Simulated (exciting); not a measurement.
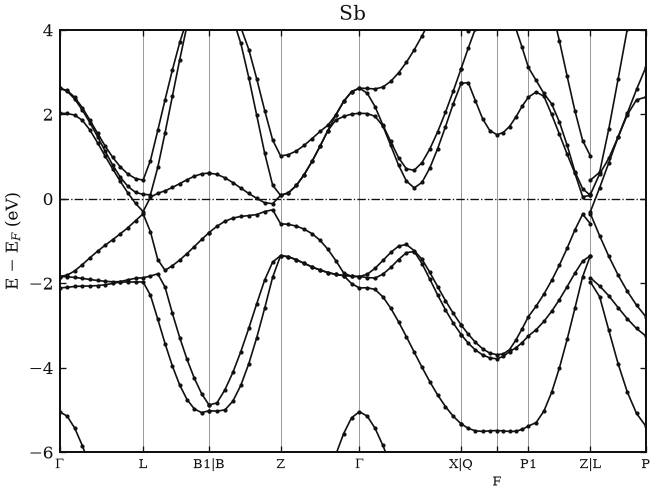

Band structure. Energies are counted from the Fermi level.

> Which Bravais lattice do the labels of the path belong to?

A rhombohedral lattice: the path Γ–L–B1|B–Z–Γ–X|Q–F–P1–Z|L–P runs through the special points of its Brillouin zone.

System: Sb, space group R-3m, 2 atoms in the primitive cell.

```cif
data_structure
_symmetry_space_group_name_H-M 'R-3m:H'
_symmetry_Int_Tables_number 166
_cell_length_a 4.3084
_cell_length_b 4.3084
_cell_length_c 11.2740
_cell_angle_alpha 90.000
_cell_angle_beta 90.000
_cell_angle_gamma 120.000
_cell_volume 181.23
loop_
_atom_site_label
_atom_site_type_symbol
_atom_site_symmetry_multiplicity
_atom_site_Wyckoff_symbol
_atom_site_fract_x
_atom_site_fract_y
_atom_site_fract_z
_atom_site_occupancy
Sb1 Sb 6 c 0.00000 0.00000 0.76651 1
```

Computed with exciting sodium: LDA, all-electron LAPW+lo, shipped species files, valence relativity iora*, no spin polarisation, no spin-orbit coupling, 8×8×8 k mesh, Fermi-Dirac smearing of 0.05 eV.

> Is there a gap at the Fermi level?

A metal: bands cross the Fermi level along this path.

> Which levels at Γ lie nearest to the Fermi level?

At Γ the nearest levels lie 1.84 eV below and 2.02 eV above the Fermi level.

Spin-orbit coupling is left out, which matters for Sb. Bands are joined in order of energy, so crossings between the computed points show as kinks or gaps. In reduced coordinates of the cell that was run, L is (0.5, 0, 0), B1 is (0.5, 0.24, −0.24), B is (0.76, 0.5, 0.24), Z is (0.5, 0.5, 0.5), X is (0.37, 0, −0.37), Q is (0.63, 0.37, 0), F is (0.5, 0.5, 0), P1 is (0.63, 0.63, 0.24) and P is (0.76, 0.37, 0.37).

Cost: the LDA band structure behind this (2 atoms in its input) took 4.1 min of wall time on one thread of Arm Neoverse V2. The command was `OMP_NUM_THREADS=1 exciting_smp`. The host was shared with other jobs.
